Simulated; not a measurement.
## Single-point calculation of GaN

- system: GaN (P6₃mc, 4 atoms in the cell)
- method: DFT, r2SCAN, paw_fr, spin-orbit coupling

The structure derives from an entry of the Crystallography Open Database. Figures and captions count atoms from 1; the log counts them from 0 in places.

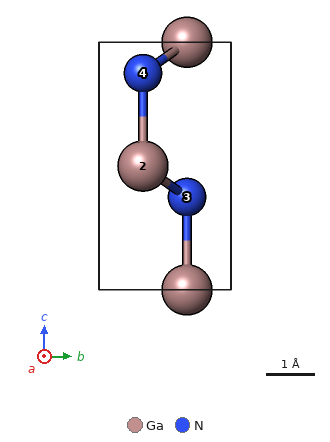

Fig. 1: The structure (ball-and-stick view of the cell of the calculation, along the a axis; atoms are numbered from 1 in the order of the input). Near neighbours in the crystal (not all of them lie inside the picture): Ga has 4 N at 1.94 to 1.95 Å; N has 4 Ga at 1.94 to 1.95 Å.

## The input
```yaml
crystal:
  lattice:
    - [3.179999013205, 1.077350694143e-10, 0.0]
    - [-1.589999506696, 2.753959929391, 0.0]
    - [0.0, 0.0, 5.1659989486]
  atoms:
    - { symbol: Ga, position: [0.3333333333333, 0.6666666666667, 0.0] }
    - { symbol: Ga, position: [0.6666666666667, 0.3333333333333, 0.5] }
    - { symbol: "N", position: [0.3333333333333, 0.6666666666667, 0.375] }
    - { symbol: "N", position: [0.6666666666667, 0.3333333333333, 0.875] }
basis:
  ecutwfc: "36.7 Ry"
  ecutrho_ratio: 4
kpoints:
  mp_grid: { grid: [12, 12, 8] }
hamiltonian:
  xc: r2scan
  pseudopotentials: { kind: paw_fr }
scf:
  occupations: { method: gaussian, width: 0.05 }
output:
  forces: true
  stress: true
magnetization:
  noncollinear: true
  spin_orbit: true
```

Machine: 4 threads of Intel Xeon @ 2.50GHz (Skylake/Cascade Lake), 189 GiB of memory available, shared host.

Launched with:
```bash
dft run input.yaml --threads 4 --pin off --max-ram 9216MiB --backend cpu --events-out ev --progress --plain --runs-dir out
```

## Log
```
Warning: basis.ecutwfc = 499.3289376138798 eV is below the records' recommended 500 eV, and the density's cutoff is lower with it unless basis.ecutrho_ratio is high enough to keep the records' density cutoff: compare with a run at a higher cutoff
Warning: basis.ecutrho_ratio = 4 (ecutrho = 1997.3157504555193 eV) is below the records' recommended 2000 eV
Engine: dft, x86_64-unknown-linux-gnu
Pseudopotentials: kind: paw_fr
Pseudopotential: Ga, paw_fr, valence charge 13, recommended cutoff 500 eV (meta_gga), Ga.paw#standard-fr
Pseudopotential: N, paw_fr, valence charge 5, recommended cutoff 500 eV (meta_gga), N.paw#standard-fr
Functional definition: r2SCAN
  parameter k0 = 0.174
  parameter k1 = 0.065
  parameter a1 = 4.9479
  exchange = r2scan_x(k0 = k0, k1 = k1, a1 = a1)
  correlation = r2scan_c
non-collinear run that drives no moment, with spin-orbit: no starting moment large enough to seed its density (crystal.atoms[].spin), no starting occupations that ask for one, no magnetisation constraint and no magnetic field, so the semilocal B_xc is pinned to zero
Crystal: 4 atoms, lattice volume = 45.242 Å³
Basis set: ecut = 499.3289376138798 eV, 1105 PW (Γ), exchange–correlation on 96×96×160 points (64 copies of the dense FFT grid, shifted against one another)
Bands: 44, of which v1, the nominal top of the filled ones, is band 36 counted from 1 (35 counted from 0)
Symmetry: 12 space group operations + 12 with time reversal
Magnetic group: BNS 186.204 (UNI 1434), of the structure as read, at distance tolerance 3.6e-5 Å
k-points: 95 of 1152 (time reversal used)
Projection manifold: j_resolved (fully-relativistic pseudo-atomic orbitals)
Non-local potential: Ga, projectors of the file, l = 0: 2, l = 1: 4, l = 2: 6, l = 3: 2
Non-local potential: N, projectors of the file, l = 0: 2, l = 1: 4, l = 2: 2
PAW form: soft (Blöchl's): semilocal exchange-correlation on the pseudo side does not see the compensation charge
PAW frozen core: Ga, regenerated for the run's functional (the file was generated under x = pbe(κ = 0.804, μ = 0.2195149727645171), c = pbe(β = 0.06672455060314922))
PAW frozen core: N, regenerated for the run's functional (the file was generated under x = pbe(κ = 0.804, μ = 0.2195149727645171), c = pbe(β = 0.06672455060314922))
PAW one-centre angular grid: Ga, 590 points (default); XC on 224 Gauss nodes
PAW one-centre angular grid: N, 302 points (default); XC on 160 Gauss nodes
Initial density: superposition of atomic densities (chi_scale 0.1, normalization cell, long waves kept (reshape's long-wave potential 0.00 eV rms))
Initial wavefunctions: pseudopotential atomic-orbital guess
Functional: x = r2scan, c = r2scan; τ floored in thin density (d = 2e-4 eV/Å³)
SCF iter   1: F=—  HF=-8348.704830 eV  |F-HF|=—  |Δ(HF+E_count)|=         —  Δρ=1.08e-1  dr2=4.77e0  dr2_τ=1.55e-1  dr2_m=0.00e0 (ungated)  ethr=3.10e-3  |M|=0.00e0 ∫|m|=0.00e0 μB  |m|>n=0.0e0 m-floor=0.0e0 τ_xc=0.0e0  β_m=0.30  ⟨swp⟩=5.5  Hψ=18069  notcnv=0  defer=4
preconditioner: auto → Resta (q_TF=auto, 2.626 Å⁻¹)  ε∞=4.4  [insulator: Δε(μ)=2.925 eV  Ē_g=17.923 eV  σ=0.050 eV  W_gap=1.00  n_scr=22 (ndim 8)  ℏωp=33.1 eV  f_vac=0.000  D(μ)=0.00/eV (n_scr^D=0)  ε∞_Penn≈4.4]
spin=Noncollinear: Resta preconditioning applied to the charge; magnetization (m_x, m_y, m_z) channels mix plain (no charge-response kernel on spin).
SCF iter   2: F=—  HF=-8347.909109 eV  |F-HF|=—  |Δ(HF+E_count)|=   7.96e-1  Δρ=6.64e-2  dr2=1.64e0  dr2_τ=8.14e-3  dr2_m=0.00e0 (ungated)  ethr=3.10e-3  |M|=0.00e0 ∫|m|=0.00e0 μB  |m|>n=0.0e0 m-floor=0.0e0 τ_xc=0.0e0  β_m=0.50  ⟨swp⟩=2.1  Hψ=8579  notcnv=0  defer=330
SCF iter   3: F=—  HF=-8347.776707 eV  |F-HF|=—  |Δ(HF+E_count)|=   1.32e-1  Δρ=2.06e-2  dr2=1.26e-1  dr2_τ=1.75e-3  dr2_m=0.00e0 (ungated)  ethr=3.10e-3  |M|=0.00e0 ∫|m|=0.00e0 μB  |m|>n=0.0e0 m-floor=0.0e0 τ_xc=0.0e0  β_m=0.71  ⟨swp⟩=2.1  Hψ=5810  notcnv=0  defer=330
SCF iter   4: F=—  HF=-8347.783691 eV  |F-HF|=—  |Δ(HF+E_count)|=   6.98e-3  Δρ=4.17e-3  dr2=5.43e-3  dr2_τ=1.30e-4  dr2_m=0.00e0 (ungated)  ethr=3.49e-4  |M|=0.00e0 ∫|m|=0.00e0 μB  |m|>n=0.0e0 m-floor=0.0e0 τ_xc=0.0e0  β_m=0.85  ⟨swp⟩=3.0  Hψ=8076  notcnv=0  defer=328
SCF iter   5: F=—  HF=-8347.785054 eV  |F-HF|=—  |Δ(HF+E_count)|=   1.36e-3  Δρ=1.79e-3  dr2=9.13e-4  dr2_τ=1.38e-5  dr2_m=0.00e0 (ungated)  ethr=1.51e-5  |M|=0.00e0 ∫|m|=0.00e0 μB  |m|>n=0.0e0 m-floor=0.0e0 τ_xc=0.0e0  β_m=0.70  ⟨swp⟩=2.0  Hψ=7354  notcnv=0  defer=328
SCF iter   6: F=—  HF=-8347.784442 eV  |F-HF|=—  |Δ(HF+E_count)|=   6.12e-4  Δρ=5.34e-4  dr2=1.03e-4  dr2_τ=1.83e-6  dr2_m=0.00e0 (ungated)  ethr=2.54e-6  |M|=0.00e0 ∫|m|=0.00e0 μB  |m|>n=0.0e0 m-floor=0.0e0 τ_xc=0.0e0  β_m=0.81  ⟨swp⟩=2.0  Hψ=7224  notcnv=0  defer=328
SCF iter   7: F=—  HF=-8347.784444 eV  |F-HF|=—  |Δ(HF+E_count)|=   1.67e-6  Δρ=7.88e-5  dr2=2.03e-6  dr2_τ=1.19e-8  dr2_m=0.00e0 (ungated)  ethr=2.86e-7  |M|=0.00e0 ∫|m|=0.00e0 μB  |m|>n=0.0e0 m-floor=0.0e0 τ_xc=0.0e0  β_m=0.90  ⟨swp⟩=2.0  Hψ=7163  notcnv=0  defer=328
SCF iter   8: F=—  HF=-8347.784444 eV  |F-HF|=—  |Δ(HF+E_count)|=   8.14e-7  Δρ=1.54e-5  dr2=9.46e-8  dr2_τ=5.99e-10  dr2_m=0.00e0 (ungated)  ethr=2.78e-10  |M|=0.00e0 ∫|m|=0.00e0 μB  |m|>n=0.0e0 m-floor=0.0e0 τ_xc=0.0e0  β_m=0.95  ⟨swp⟩=2.6  Hψ=15740  notcnv=0
SCF iter   9: F=-8347.784444 eV  HF=-8347.784444 eV  |F-HF|=9.88e-10  |Δ(HF+E_count)|=   2.08e-9  Δρ=3.01e-6  dr2=3.43e-9  dr2_τ=1.49e-11  dr2_m=0.00e0 (ungated)  ethr=2.63e-10  |M|=0.00e0 ∫|m|=0.00e0 μB  |m|>n=0.0e0 m-floor=0.0e0 τ_xc=0.0e0  ⟨swp⟩=2.2  Hψ=14407  notcnv=0
SCF 1 converged in 9 iterations: F = -8347.784444 eV  dr2 = 3.43e-9
  greatest PAW one-centre occupation: 0.994 electrons in one spin orbital (limit 2), on the Ga atom at site 1 (counted from 0), in its partial waves of l = 2
```

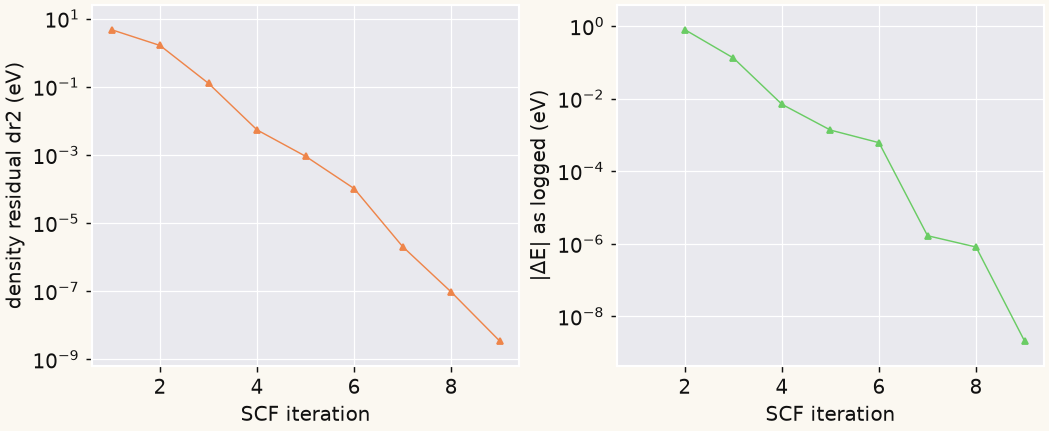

Fig. 2: Convergence of the self-consistent field: density residual dr2 and size of the energy change against the SCF iteration. The residual falls at every step.

```
SCF converged after 9 iterations
Magnetization: |M| = 0.0000 μB,  M = (+0.0000, +0.0000, +0.0000) μB
Absolute magnetization: 0.0000 μB (∫|m|)
  site 0: m = (+0.0000, +0.0000, +0.0000) μB, |m| = 0.0000 μB  (R = 0.80 Å)
  site 1: m = (+0.0000, +0.0000, +0.0000) μB, |m| = 0.0000 μB  (R = 0.80 Å)
  site 2: m = (+0.0000, +0.0000, +0.0000) μB, |m| = 0.0000 μB  (R = 0.80 Å)
  site 3: m = (+0.0000, +0.0000, +0.0000) μB, |m| = 0.0000 μB  (R = 0.80 Å)
Free energy (F): -8347.784444 eV
Harris-Foulkes:  -8347.784444 eV  (|F-HF|=9.88e-10)
Internal energy: -8347.784444 eV  (E = F + TS)
E sigma→0 (E₀):  -8347.784444 eV
Fermi energy:    10.768073 eV
--- Per-component energies (eV) ---
  E_band       = -27.027280
  E_kinetic    = 494.860129
  E_local      = -3895.526825  (includes V_loc(G=0)·N_el)
  E_nonlocal   = 953.204667
  E_hartree    = 1798.652386
  E_xc         = -243.736191
  E_vxc        = -287.517787  (∫ρ·V_xc dr)
  E_paw        = -4270.073092  (= ΣΔE_a)
  E_vpaw       = -905.044458  (= ΣTr[D̂ρ^β])
  E_aug_tail   = -0.000044  (compensation charges beyond the density's cutoff)
  E_vtau       = 15.691035  (kinetic-family band-sum trace: ∫τ·v_τ [+ j·A + Jᵃ·Aᵃ] dr)
  E_ewald      = -3183.827606
  E_core_change = -1.337869  (= ΣΔE_core)
  E_smearing   = -0.000000  (= −TS)
  E_closure    = 0.000000  (closes the sum)
  Σ components = -8347.784444   (vs F -8347.784444, Δ=0.00e0)
--- Forces (eV/Å), atoms counted from 1 ---
  atom   1  Ga    -0.00000000    -0.00000000    -0.14164712
  atom   2  Ga     0.00000000     0.00000000    -0.14164712
  atom   3  N     -0.00000000    -0.00000000     0.14165399
  atom   4  N      0.00000000     0.00000000     0.14165399
  max |Σ_I F_I| component: 1.37e-5 eV/Å
--- Stress (GPa, compression-positive) ---
        0.377756       0.000000       0.000000
        0.000000       0.377756       0.000000
        0.000000      -0.000000       2.418943
  P = ⅓ Tr σ = 1.0582 GPa (10.582 kbar)
```

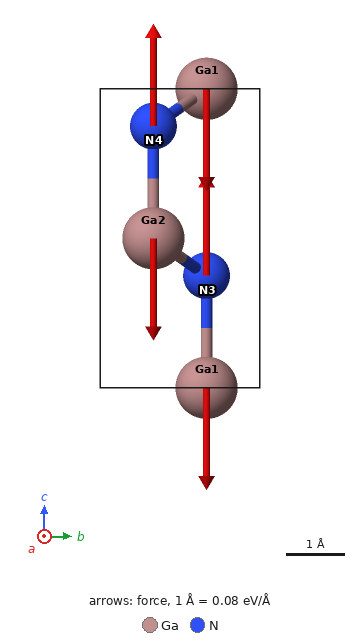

Fig. 3: Forces on the atoms as red arrows (ball-and-stick view of the cell of the calculation, along the a axis; atoms are numbered from 1 in the order of the input). The largest act on N3, N4 (0.14 eV/Å); Ga1, Ga2 (0.14 eV/Å). The geometry is not a stationary point of this energy.

## Key numbers

```csv
quantity,value
outcome,converged
space group (tolerance 0.01 Å),P6₃mc (186)
electrons treated,36
free energy,−8347.7844 eV
Fermi energy,10.768 eV
net moment of the cell,0.00 μB
integrated absolute moment,0.00 μB
pressure,1.06 GPa
largest force (length of the vector),0.142 eV/Å
wall time,58 s (CPU time 3.5 min)
peak memory,0.94 GiB
```

## Notes

Settings chosen away from the usual ones: hamiltonian.pseudopotentials = {"kind": "paw_fr"}, magnetization = {"noncollinear": true, "spin_orbit": true}, basis.ecutwfc = "36.7 Ry". The program warns: the cutoff is below the recommended one.
